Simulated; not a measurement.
Input

```
crystal:
  lattice:
    - [2.9135337878, 0.0, 0.0]
    - [-1.4567668939, 2.5231942751, 0.0]
    - [0.0, 0.0, 9.0039848179]
  atoms:
    - { symbol: Al, position: [0.0, 0.0, 0.0] }
    - { symbol: Al, position: [0.3333333333, 0.6666666667, 0.25] }
    - { symbol: Al, position: [0.0, 0.0, 0.5] }
    - { symbol: Al, position: [0.6666666667, 0.3333333333, 0.75] }
basis:
  ecutwfc: 420
kpoints:
  mp_grid: { grid: [18, 18, 6] }
hamiltonian:
  xc: pbesol
  pseudopotentials: { kind: paw, paw: { folder: soft_1 } }
  dispersion: d3bj
scf:
  occupations: { method: gaussian, width: 0.15 }
output:
  forces: true
  stress: true
  eigenvalues: true
  write_density: true
  write_potential: true
  elf: true
  volumetric_format: npy
```

Launched as:

```sh
dft run input.yaml --threads 2 --pin off --max-ram 4096MiB --backend cpu --events-out ev --progress --plain --runs-dir out
```

Below, planes, directions and counts refer to the conventional cell (a = 2.91 Å, b = 2.91 Å, c = 9.00 Å, α = 90.00°, β = 90.00°, γ = 120.00°).

Space group P6₃/mmc; a point of a scan over the structure, not its minimum; a structure from a database of computed crystals, not necessarily the ambient phase; computed pressure about −4 GPa in this cell; PAW files of the earlier set (soft_1).

Computed with DFT PBEsol+D3(BJ), scalar-relativistic, plane waves, PAW.

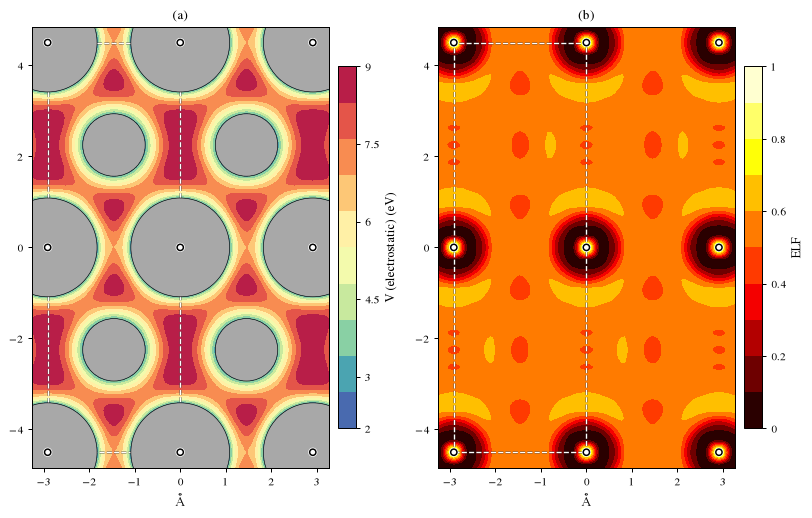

Al. (a) electrostatic potential (local pseudopotential plus Hartree) felt by an electron; (b) electron localisation function on the (100) plane of the conventional cell. Circles mark the nuclei in the plane (Al). Grey discs cover the atomic cores in the potential map.

Read the bonding off the picture.

Answer. Atoms in the plane: Al.
Atoms just off the plane (Al, 0.8 Å away) can leave unmarked features too.
Al–Al (2.91 Å): the ELF is about 0.55 at the midpoint.
Outside the cores the potential energy rises away from the atoms and is highest about 1.7 Å from the nearest atoms; its zero is arbitrary.

Does the calculation make it a metal, or give it a gap?

Answer. It is gapless in this calculation (a metal or semimetal).

Run time: the PBEsol+D3(BJ) single point behind this (4 atoms in its input) needed 10 s of wall time on 2 threads of Intel Xeon at 2.5 GHz (Skylake/Cascade Lake), with a peak memory of 0.44 GiB. The host was shared, and the program was a development build.
